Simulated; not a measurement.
# H_Al in AlH₃: formation energy and charge states

H on an Al site (H_Al) in AlH₃ (Fd3̄m), in a supercell of 64 atoms. The total energies were computed with r²SCAN, at geometries from PBEsol. Formation energies are given under H-rich conditions. Each straight piece belongs to one charge state, whose charge is the slope; dots mark the transition levels.

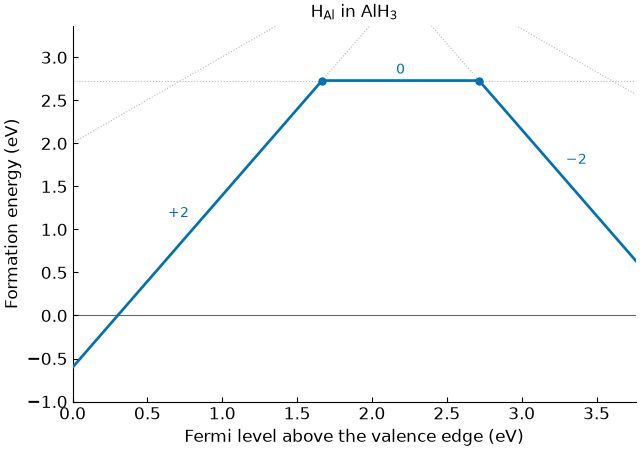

## Exercises

1. Which charge state is the lowest with the Fermi level 1.5 eV above the valence edge, and what does the defect cost there?
2. Where is the level ε(0/−2)?
3. Does it act as a donor or an acceptor when the Fermi level is in the middle of the gap?

## Answers

1. +2, at 2.40 eV.
2. 2.72 eV above the valence edge, which is 1.05 eV below the conduction edge.
3. Neither: it is neutral there.

Where a line runs below zero the crystal would take up the defect until the Fermi level has moved. Charge states from +2 to −2 were run. The corrections for finite cell size reach 1.37 eV. The gap is 3.76 eV in r²SCAN, as a rule still less than the measured one. Whether AlH₃ takes this structure at room conditions isn't tested here. Compounds other than the host aren't considered in these limits.

Wall times in the study that this comes from, which may hold more runs than are used here, all on 4 threads of Arm Neoverse V2, shared host:

| run | level | formula | atoms | charge | k-mesh | cutoff | wall time |
| --- | --- | --- | --- | --- | --- | --- | --- |
| SCF | r2SCAN | Al15H49 | 64 | -2 | 1×1×1 | 500 eV | 6.7 s |
| SCF | r2SCAN, spin-polarised | Al15H49 | 64 | -1 | 1×1×1 | 500 eV | 25 s |
| SCF | r2SCAN | Al15H49 | 64 | 0 | 1×1×1 | 500 eV | 7.3 s |
| SCF | r2SCAN, spin-polarised | Al15H49 | 64 | +1 | 1×1×1 | 500 eV | 25 s |
| SCF | r2SCAN | Al15H49 | 64 | +2 | 1×1×1 | 500 eV | 6.9 s |
| SCF | r2SCAN, spin-polarised | Al15H49 | 64 | 0 | 1×1×1 | 500 eV | 22 s |
| SCF | r2SCAN | AlH3 | 64 | 0 | 1×1×1 | 500 eV | 5.5 s |
| SCF and bands | r2SCAN | AlH3 | 16 | 0 | 6×6×6 | 500 eV | 12 s |
| place-levels (post-processing) | r2SCAN | Al15H49 | 64 | 0 | – | – | 0.3 s |

Each time is that of one step. Some steps read the files of earlier runs, which need not all be listed here.
